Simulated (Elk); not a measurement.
# K2Se (Fm-3m): optical spectra by all-electron TDDFT kernels and BSE, part 2 of 2

Wanted: ε₂ and ε(0) of K2Se (Fm-3m) at five levels, with cost.

Elk 11.2.3 (patched build); LDA with a scissors shift, linear response and BSE, all-electron APW+lo. Known limits of the many-body steps: not at the basis limit; coarse k mesh; bindings not settled in the k mesh.

So far. Step 10 (BSE): ε(0) = 3.12, tallest peak 8.84 at 3.40 eV; lowest state 3.393 eV. Step 11 (BSE, triplet (no exchange term)): The lowest triplet lies at 3.287 eV; without spin-orbit coupling triplets are dark, so no spectrum is read.

**12. BSE, no direct term**

Level of this step: Bethe-Salpeter equation on LDA with a scissors shift, all-electron APW+lo (Elk).

elk.in

```
tasks
  185
  186
  187

xctype
  3

rgkmax
  8.5

gmaxvr
  18.0

lmaxapw
  10

lmaxo
  8

nxlo
  2

lorbcnd
  .true.

autolinengy
  .true.

tshift
  .false.

ngridk
  2 2 2

vkloff
  0.05 0.15 0.25

nempty
  10

swidth
  0.00551

scissor
  0.08900

gmaxrf
  2.5

wplot
  269 100 0
  0.0 0.4946

optcomp
  1 1
  2 2
  3 3

nvbse
  4

ncbse
  4

hdbse
  .false.

sppath
  './'

avec
  0.0000000000 7.2527688663 7.2527688663
  7.2527688663 0.0000000000 7.2527688663
  7.2527688663 7.2527688663 0.0000000000

atoms
  2
  'K.in'
  2
  0.2500000000 0.2500000000 0.2500000000
  0.7500000000 0.7500000000 0.7500000000
  'Se.in'
  1
  0.0000000000 0.0000000000 0.0000000000
```

On the command line:

```bash
$ OMP_NUM_THREADS=4 elk > log
```

Numbers of over 12 decimals in the logs are rounded to 6 here.

Output:

```text
┌─────────────────────────────────┐
│ Elk code version 11.2.3 started │
└─────────────────────────────────┘

┌────────────────────┐
│ Current task : 185 │
└────────────────────┘

Info(writehmlbse): setting up BSE Hamiltonian matrix
Info(hmlxbse): 1 of 8 k-points
Info(hmlxbse): 2 of 8 k-points
[... further progress lines ...]

Info(writehmlbse): BSE Hamiltonian matrix written to HMLBSE.OUT

┌────────────────────┐
│ Current task : 186 │
└────────────────────┘
Info(writeevbse): diagonalising the BSE Hamiltonian matrix

Info(writeevbse):
 BSE eigenvectors and eigenvalues written to EVBSE.OUT
 BSE eigenvalues written to EIGVAL_BSE.OUT

┌────────────────────┐
│ Current task : 187 │
└────────────────────┘

Info(dielectric_bse):
 dielectric tensor written to EPSILON_BSE_ij.OUT
 for components
  i = 1, j = 1
  i = 2, j = 2
  i = 3, j = 3

┌──────────────────┐
│ Elk code stopped │
└──────────────────┘
```

It took 2.1 s on 4 threads of Arm Neoverse V1, shared host; peak memory 0.29 GiB; 6.4 s of CPU time.

ε(0) = 2.47, tallest peak 6.10 at 7.40 eV; lowest state 4.751 eV.

**13. BSE, fewer transitions**

elk.in, as its differences from that of step 12:

```diff
@@ -60,9 +60,6 @@
 nvbse
-  4
+  3
 
 ncbse
-  4
-
-hdbse
-  .false.
+  3
```

On the command line:

```bash
$ OMP_NUM_THREADS=4 elk > log
```

Output:

```text
┌─────────────────────────────────┐
│ Elk code version 11.2.3 started │
└─────────────────────────────────┘

┌────────────────────┐
│ Current task : 185 │
└────────────────────┘

Info(writehmlbse): setting up BSE Hamiltonian matrix
Info(hmlxbse): 1 of 8 k-points
Info(hmlxbse): 2 of 8 k-points
[... further progress lines ...]

Info(writehmlbse): BSE Hamiltonian matrix written to HMLBSE.OUT

┌────────────────────┐
│ Current task : 186 │
└────────────────────┘
Info(writeevbse): diagonalising the BSE Hamiltonian matrix

Info(writeevbse):
 BSE eigenvectors and eigenvalues written to EVBSE.OUT
 BSE eigenvalues written to EIGVAL_BSE.OUT

┌────────────────────┐
│ Current task : 187 │
└────────────────────┘

Info(dielectric_bse):
 dielectric tensor written to EPSILON_BSE_ij.OUT
 for components
  i = 1, j = 1
  i = 2, j = 2
  i = 3, j = 3

┌──────────────────┐
│ Elk code stopped │
└──────────────────┘
```

The job ended after 3.7 s (4 threads; peak memory 0.28 GiB; 12 s of CPU time).

ε(0) = 3.02, tallest peak 8.79 at 3.40 eV; lowest state 3.395 eV.

**14. BSE, beyond Tamm-Dancoff**

elk.in, as its differences from that of step 13:

```diff
@@ -60,6 +60,9 @@
 nvbse
-  3
+  4
 
 ncbse
-  3
+  4
+
+bsefull
+  .true.
```

On the command line:

```bash
$ OMP_NUM_THREADS=4 elk > log
```

Output:

```text
┌─────────────────────────────────┐
│ Elk code version 11.2.3 started │
└─────────────────────────────────┘

┌────────────────────┐
│ Current task : 185 │
└────────────────────┘

Info(writehmlbse): setting up BSE Hamiltonian matrix
Info(hmlxbse): 1 of 8 k-points
Info(hmlxbse): 4 of 8 k-points
[... further progress lines ...]

Info(writehmlbse): BSE Hamiltonian matrix written to HMLBSE.OUT

┌────────────────────┐
│ Current task : 186 │
└────────────────────┘
Info(writeevbse): diagonalising the BSE Hamiltonian matrix

Info(writeevbse):
 BSE eigenvectors and eigenvalues written to EVBSE.OUT
 BSE eigenvalues written to EIGVAL_BSE.OUT

┌────────────────────┐
│ Current task : 187 │
└────────────────────┘

Info(dielectric_bse):
 dielectric tensor written to EPSILON_BSE_ij.OUT
 for components
  i = 1, j = 1
  i = 2, j = 2
  i = 3, j = 3

┌──────────────────┐
│ Elk code stopped │
└──────────────────┘
```

It took 7 s on 4 threads; peak memory 0.29 GiB; 26 s of CPU time.

ε(0) = 3.13, tallest peak 8.91 at 3.40 eV; lowest state 3.392 eV.

**15. BSE, more valence bands than there are**

elk.in, as its differences from that of step 14:

```diff
@@ -60,3 +60,3 @@
 nvbse
-  4
+  200
 
@@ -64,5 +64,2 @@
   4
-
-bsefull
-  .true.
```

On the command line:

```bash
$ OMP_NUM_THREADS=4 elk > log
```

Output:

```text
┌─────────────────────────────────┐
│ Elk code version 11.2.3 started │
└─────────────────────────────────┘

┌────────────────────┐
│ Current task : 185 │
└────────────────────┘

Error(genidxbse): not enough valence states, reduce nvbse
```

It took 0.62 s on 4 threads; peak memory 0.2 GiB.

The run stopped with an error after 0.62 s.

The program's words: Error(genidxbse): not enough valence states, reduce nvbse

The fault put into this input: more valence bands than there are.

**16. The spectra together**

All on the shifted 2×2×2 mesh, broadened by 0.15 eV. Times are wall times on 4 threads of Arm Neoverse V1, shared host, good to a factor of about two. BSE times leave out the screening step.

```tsv
level	ε(0)	tallest peak (eV)	height	lowest state (eV)	binding (eV)	time
independent particles	3.38	7.25	7.46	-	-	1.4 s
RPA with local fields	2.90	4.75	5.48	-	-	4.5 s
bootstrap kernel	3.36	4.55	8.97	-	-	5.6 s
adiabatic LDA kernel	3.06	4.70	6.18	-	-	9.7 s
BSE	3.12	3.40	8.84	3.393	1.310	5 s
BSE, triplet (no exchange term)	-	-	-	3.287	1.416	4.3 s
BSE, no direct term	2.47	7.40	6.10	4.751	-0.048	2.1 s
BSE, fewer transitions	3.02	3.40	8.79	3.395	1.308	3.7 s
BSE, beyond Tamm-Dancoff	3.13	3.40	8.91	3.392	1.312	7 s
```

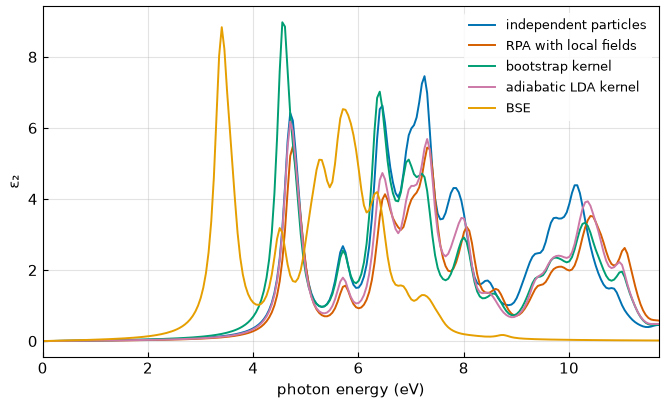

ε₂ at each level.

**17. Results**

| Quantity | Value |
| --- | --- |
| LDA gap | 1.90 eV |
| TB09 gap | 4.35 eV (loop not fully converged; the shift rests on it) |
| lowest exciton, BSE | 3.39 eV (not settled in the k mesh) |
| kernel nearest to BSE | bootstrap kernel |

In words: Judged by the weight under ε₂ up to 1 eV above the direct gap, bootstrap kernel comes nearest to BSE (56 % of it); the others hold 40 % (independent particles), 37 % (adiabatic LDA kernel) and 32 % (RPA with local fields). BSE puts the lowest exciton at 3.39 eV, 1.31 eV under the least direct gap on this mesh; one mesh cell's Coulomb term is 1.46 eV, so the binding is not shown settled. Local fields lower ε(0) from 3.38 to 2.90. BSE gives 3.12 from its narrow window of bands, against 2.47 without the direct term. The variant «triplet (no exchange term)» moves the lowest state by −0.106 eV. The variant «no direct term» moves the lowest state by +1.358 eV. The variant «fewer transitions» moves the lowest state by +0.002 eV. The variant «beyond Tamm-Dancoff» moves the lowest state by −0.001 eV. The mesh is coarse, so peak shapes are jagged and only trends between levels carry over. The shifted mesh breaks the symmetry, so axes that should agree can differ.

[Paths, hosts, dates, memory and timing lines, banners, echoed tables and standing remarks are left out of the program output.]

[Logs are printed without paths, hosts, clocks, repeated set-up lines and the standing remarks that a program may print on its own settings, such as how far it seeks lower states.]

[Runs of the session that timed out or met a known fault of the program may be left out.]

[Hosts, paths, dates, database ids (printed as entryN), source tags and the programs' standing remarks are cut or masked in the printed files.]
